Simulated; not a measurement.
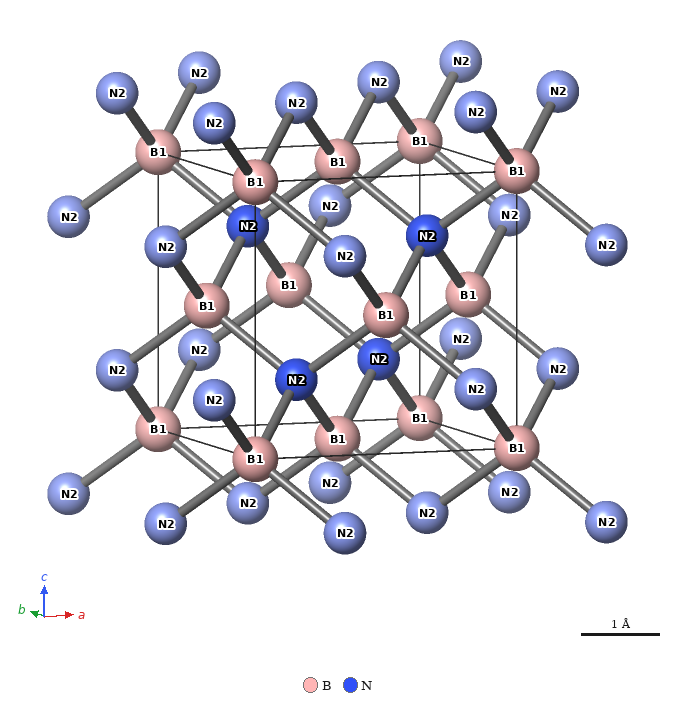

*The structure as given in the input (ball-and-stick view of the cell 4 times as large as that of the calculation, set on its symmetry axes, seen slightly off an axis; neighbours outside the cell are drawn fainter; atoms are numbered from 1 in the order of the input).*

# Phonon calculation of BN

- system: BN (F-43m, 2 atoms in the cell)
- method: DFT LDA, scalar-relativistic, plane waves, PAW, no spin polarisation

The structure derives from an entry of the Crystallography Open Database. It belongs to a series of runs on one base structure; here: dielectric tensors at the zone centre. Figures and captions count atoms from 1; the log counts them from 0 in places.

Input
```yaml
crystal:
  lattice:
    - [0.0, 1.7902747013, 1.7902747013]
    - [1.7902747013, 0.0, 1.7902747013]
    - [1.7902747013, 1.7902747013, 0.0]
  atoms:
    - { symbol: B, position: [0.0, 0.0, 0.0] }
    - { symbol: "N", position: [0.75, 0.75, 0.75] }
basis:
  ecutwfc: 420
kpoints:
  mp_grid: { grid: [12, 12, 12] }
hamiltonian:
  xc: lda
scf:
  occupations: { method: fixed }
output: {}
phonons:
  method: dfpt
  dielectric: true
  rigid_motions: translations
```

Run on 4 threads of Intel Xeon @ 2.50GHz (Skylake/Cascade Lake), 189 GiB of memory available, shared host.

Run as:
```bash
dft run input.yaml --threads 4 --pin off --max-ram 8192MiB --backend cpu --events-out ev --progress --plain --runs-dir out
```

Output
```
Engine: dft, x86_64-unknown-linux-gnu
Pseudopotentials: kind: paw
Pseudopotential: B, paw, valence charge 3, recommended cutoff 420 eV (normal), B.paw
Pseudopotential: N, paw, valence charge 5, recommended cutoff 420 eV (normal), N.paw
Functional definition: SPW92
  exchange = slater_x
  correlation = pw_c
Crystal: 2 atoms, lattice volume = 11.476 Å³
Basis set: ecut = 420 eV, 229 PW (Γ), exchange–correlation on 36×36×36 points (8 copies of the dense FFT grid, shifted against one another)
Bands: 8, of which v1, the nominal top of the filled ones, is band 4 counted from 1 (3 counted from 0)
Symmetry: 24 space group operations
k-points: 280 of 1728 (irreducible under 4 space group operations, time reversal used)
Non-local potential: B, projectors of the file, l = 0: 2, l = 1: 2, l = 2: 1
Non-local potential: N, projectors of the file, l = 0: 2, l = 1: 2, l = 2: 1
PAW form: soft (Blöchl's): semilocal exchange-correlation on the pseudo side does not see the compensation charge
PAW frozen core: B, regenerated for the run's functional, and the local potential with it (the file was generated under x = pbe(κ = 0.804, μ = 0.2195149727645171), c = pbe(β = 0.06672455060314922))
PAW frozen core: N, regenerated for the run's functional, and the local potential with it (the file was generated under x = pbe(κ = 0.804, μ = 0.2195149727645171), c = pbe(β = 0.06672455060314922))
PAW one-centre angular grid: B, 110 points (default); XC on 64 Gauss nodes
PAW one-centre angular grid: N, 110 points (default); XC on 64 Gauss nodes
Initial density: superposition of atomic densities (neutral atoms: chi_scale 0, normalization atom), corrected by the library's trained network
Initial wavefunctions: pseudopotential atomic-orbital guess
Functional: x = slater, c = lda
SCF iter   1: F=—  HF=-526.470269 eV  |F-HF|=—  |Δ(HF+E_count)|=         —  Δρ=7.92e-3  dr2=5.28e-3  ethr=1.77e-3  ⟨swp⟩=3.9  Hψ=12733  notcnv=0  defer=448
preconditioner: auto → none  [insulator: Δε(μ)=4.330 eV  Ē_g=20.229 eV  n_scr=0 (ndim 8)  ℏωp=31.0 eV  f_vac=0.000  ε∞_Penn≈3.3]
SCF iter   2: F=—  HF=-526.468771 eV  |F-HF|=—  |Δ(HF+E_count)|=   1.50e-3  Δρ=3.29e-3  dr2=4.54e-4  ethr=6.60e-5  ⟨swp⟩=2.1  Hψ=5139  notcnv=0  defer=543
SCF iter   3: F=—  HF=-526.468630 eV  |F-HF|=—  |Δ(HF+E_count)|=   1.41e-4  Δρ=1.39e-3  dr2=7.18e-5  ethr=5.67e-6  ⟨swp⟩=2.9  Hψ=3847  notcnv=0  defer=543
SCF iter   4: F=—  HF=-526.468609 eV  |F-HF|=—  |Δ(HF+E_count)|=   2.13e-5  Δρ=2.93e-4  dr2=3.10e-6  ethr=8.98e-7  ⟨swp⟩=1.0  Hψ=2240  notcnv=0
SCF iter   5: F=—  HF=-526.468608 eV  |F-HF|=—  |Δ(HF+E_count)|=   8.78e-7  Δρ=2.69e-5  dr2=3.00e-8  ethr=3.88e-8  ⟨swp⟩=1.1  Hψ=2373  notcnv=0
SCF iter   6: F=—  HF=-526.468608 eV  |F-HF|=—  |Δ(HF+E_count)|=   5.77e-7  Δρ=1.64e-6  dr2=6.99e-11  ethr=1.25e-12  ⟨swp⟩=5.3  Hψ=11388  notcnv=0
SCF iter   7: F=-526.468608 eV  HF=-526.468608 eV  |F-HF|=6.82e-13  |Δ(HF+E_count)|=  1.47e-11  Δρ=1.36e-7  dr2=7.72e-13  ethr=1.00e-12  ⟨swp⟩=4.0  Hψ=8774  notcnv=0
SCF 1 converged in 7 iterations: F = -526.468608 eV  dr2 = 7.72e-13
  greatest PAW one-centre occupation: 0.782 electrons in one spin orbital (limit 2), on the N atom at site 1 (counted from 0), in its partial waves of l = 0
```

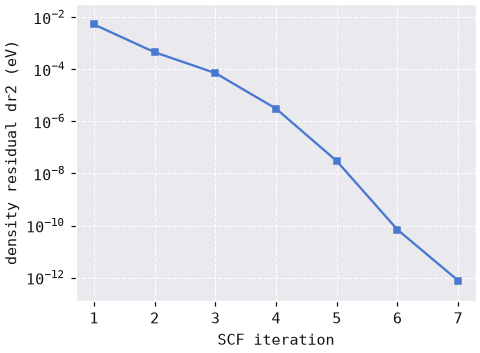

*Convergence of the self-consistent field: density residual dr2 against the SCF iteration.*

The residual falls at every step.

```
NSCF: frozen V_eff on 1 k-points
DFPT response loops at Γ: preconditioner auto → none (the input reference at scf.mixing.eps_inf says where Resta's filter doesn't serve); β = 0.50; Broyden in place of MSR1
SCF converged after 7 iterations
Free energy (F): -526.468608 eV
Harris-Foulkes:  -526.468608 eV  (|F-HF|=6.82e-13)
Internal energy: -526.468608 eV  (E = F + TS)
E sigma→0 (E₀):  -526.468608 eV
Fermi energy:    11.392852 eV
--- Per-component energies (eV) ---
  E_band       = 27.370006
  E_kinetic    = 186.871759
  E_local      = -173.756769  (includes V_loc(G=0)·N_el)
  E_nonlocal   = 58.775650
  E_hartree    = 47.868921
  E_xc         = -92.988217
  E_vxc        = -116.099651  (∫ρ·V_xc dr)
  E_paw        = -191.533047  (= ΣΔE_a)
  E_vpaw       = -24.158922  (= ΣTr[D̂ρ^β])
  E_aug_tail   = 0.000098  (compensation charges beyond the density's cutoff)
  E_ewald      = -361.832882
  E_core_change = 0.125878  (= ΣΔE_core)
  E_smearing   = -0.000000  (= −TS)
  E_closure    = 0.000000  (closes the sum)
  Σ components = -526.468608   (vs F -526.468608, Δ=0.00e0)
--- Band table (eV; the first three rows and the last of 280) ---
  k-point 0: bands = ["-9.0137", "11.3929", "11.3929", "11.3929", "20.2226", "20.2226", "20.2226", "22.2690"]
  k-point 1: bands = ["-8.8401", "10.4690", "11.2029", "11.2029", "20.4874", "20.5049", "20.5049", "22.7861"]
  k-point 2: bands = ["-8.3251", "8.3379", "10.7473", "10.7473", "20.9145", "21.1580", "21.1580", "24.0154"]
  k-point 279: bands = ["-2.8231", "3.7613", "4.1477", "4.6263", "20.9567", "24.9551", "25.8241", "26.4989"]
--- Phonons (Γ-DFPT): 2 representative perturbations + reference, on 280 of 1728 k-points (Σ response iterations 6) ---
  k mesh reduced under 4 symmetry operations, with k and −k counted as one. Each operation leaves every solved perturbation unchanged. A smaller set is not considered because the run solves the response to a homogeneous field
  ASR residual: 5.503e-5 → 0.000e0 eV/Å²; symmetrization residual: 4.201e-7 eV/Å²
  ASR residual per site (eV/Å²): 5.50e-5 1.40e-5
  Γ frequencies (cm⁻¹): 0.00 0.00 0.00 1067.97 1067.97 1067.97
  ε∞ (high-frequency dielectric tensor):
        4.565625     0.000000    -0.000000
       -0.000000     4.565625    -0.000000
        0.000000     0.000000     4.565625
  ε⁰ (static dielectric tensor: ions relaxed, cell fixed):
        6.739035     0.000000     0.000000
       -0.000000     6.739035    -0.000000
        0.000000     0.000000     6.739035
  ε⁰ − ε∞ (ionic part):
        2.173410     0.000000     0.000000
        0.000000     2.173410     0.000000
        0.000000     0.000000     2.173410
  softest optical mode at Γ: 1067.97 cm⁻¹; the repairs (sum rule, projections) moved no ω² at Γ by more than (1.20 cm⁻¹)²
  Born effective charges Z* (e; rows j = field, columns β = displacement):
    site 0:
         1.87812   -0.00000    0.00000
         0.00000    1.87812    0.00000
         0.00000   -0.00000    1.87812
    site 1:
        -1.87812    0.00000   -0.00000
        -0.00000   -1.87812   -0.00000
        -0.00000    0.00000   -1.87812
  Z* charge neutrality: 1.660e-6 e pre-enforcement
  k-mesh period / interband length: 30.4 Å / 1.29 Å = 23.54 at k = (0.0000, -0.5000, -0.5000), direct gap 9.463 eV — 14 or more, which is no proof of convergence
  optical modes at Γ without the LO–TO term, one row a degenerate level:
      ω (cm⁻¹)  modes    IR ((D/Å)²/amu)
       1067.97      3            40.0138
  optical modes at Γ + LO–TO along q̂ = [1.0000, 0.0000, 0.0000]:
      ω (cm⁻¹)  modes    IR ((D/Å)²/amu)
       1067.97      2            26.6758
       1297.50      1            13.3379
  optical modes at Γ + LO–TO along q̂ = [0.0000, 1.0000, 0.0000]:
      ω (cm⁻¹)  modes    IR ((D/Å)²/amu)
       1067.97      2            26.6758
       1297.50      1            13.3379
  optical modes at Γ + LO–TO along q̂ = [0.0000, 0.0000, 1.0000]:
      ω (cm⁻¹)  modes    IR ((D/Å)²/amu)
       1067.97      2            26.6758
       1297.50      1            13.3379
```

File optical_modes.tsv
```
# format = dft-optical-modes/1
# cell_volume_ang3 = 1.1475959833102475e1
# eps_inf = 4.565625391485739e0 0e0 -2.465190328815662e-32 -3.389636702121535e-32 4.565625391485739e0 -1.6434602192104412e-32 1.6434602192104412e-32 1.5407439555097887e-32 4.565625391485738e0
# One row of degenerate optical modes each, rigid motions of the cell and of its bodies left out; wavenumber_inv_cm is that of the modes' mean omega^2, negative where that is. nan stands for what is not given.
# A row whose q is 0 0 0 is without the LO-TO term; the others hold that term of the approach to the zone centre along q, a Cartesian unit vector.
# oscillator_strength: the sum of Re conj(p) p^T over the row's modes, p that of Z* e/sqrt(mass) over the atoms, about the cell's centre of mass, e the mode's unit eigenvector; ir_intensity: its trace, 23.0708 in its unit to 1 in that of the other. The rows at q 0 0 0 hold the undamped dielectric function at nu cm^-1, of a cell of V A^3: eps_inf + (4.92064e7/V) sum oscillator_strength/(nu_row |nu_row| - nu^2). That is of the vibrations: a cell of net charge Q e and mass M amu holds -(4.92064e7/V) Q^2/(M nu^2) besides, of its free fall, and where the turns of a body are left out the sum lacks their strength.
# q_x	q_y	q_z	wavenumber_inv_cm	degeneracy	ir_intensity[(D/angstrom)^2/amu]	oscillator_strength_xx[e^2/amu]	oscillator_strength_xy[e^2/amu]	oscillator_strength_xz[e^2/amu]	oscillator_strength_yy[e^2/amu]	oscillator_strength_yz[e^2/amu]	oscillator_strength_zz[e^2/amu]
0e0	0e0	0e0	1.0679686249629997e3	3	4.00137560341199e1	5.781304868474445e-1	4.1104060944915196e-33	1.9998706575122196e-32	5.781304868474442e-1	2.7755575615628914e-17	5.781304868474443e-1
1e0	0e0	0e0	1.0679686249629997e3	2	2.667583735607993e1	3.933711371713783e-64	-5.217053889162315e-33	1.4149282517576575e-32	5.781304868474445e-1	-1.1102230246251565e-16	5.781304868474443e-1
1e0	0e0	0e0	1.297499587901235e3	1	1.333791867803997e1	5.781304868474445e-1	9.32745998365383e-33	5.849424057545623e-33	1.5048766969734507e-64	9.43736233695215e-65	5.9183458723259255e-65
0e0	1e0	0e0	1.0679686249629997e3	2	2.667583735607993e1	5.781304868474445e-1	9.327459983653826e-33	1.9998706575122196e-32	6.413407582364143e-32	-1.9255613332073512e-16	5.781304868474442e-1
0e0	1e0	0e0	1.297499587901235e3	1	1.333791867803997e1	4.7078733783512896e-65	-5.217053889162306e-33	-2.368565624345454e-48	5.781304868474445e-1	2.6247380736809517e-16	1.191642736745746e-31
0e0	0e0	1e0	1.0679686249629997e3	2	2.667583735607993e1	5.781304868474445e-1	4.1104060944915176e-33	5.849424057545624e-33	5.781304868474442e-1	-9.443154127998869e-17	1.542440018539844e-32
0e0	0e0	1e0	1.297499587901235e3	1	1.3337918678039957e1	3.4629240338786505e-64	1.5708859232939714e-48	1.4149282517576566e-32	7.126008424849052e-33	6.418537777357837e-17	5.78130486847444e-1
```

Key numbers

```csv
quantity,value
outcome,converged
space group (tolerance 0.01 Å),F-43m (216)
electrons treated,8
free energy,−526.4686 eV
Fermi energy,11.393 eV
gap on the k-point mesh,4.39 eV
"ε∞ (xx, yy, zz)","4.57, 4.57, 4.57"
wall time,11 s (CPU time 26 s)
peak memory,0.4 GiB
```
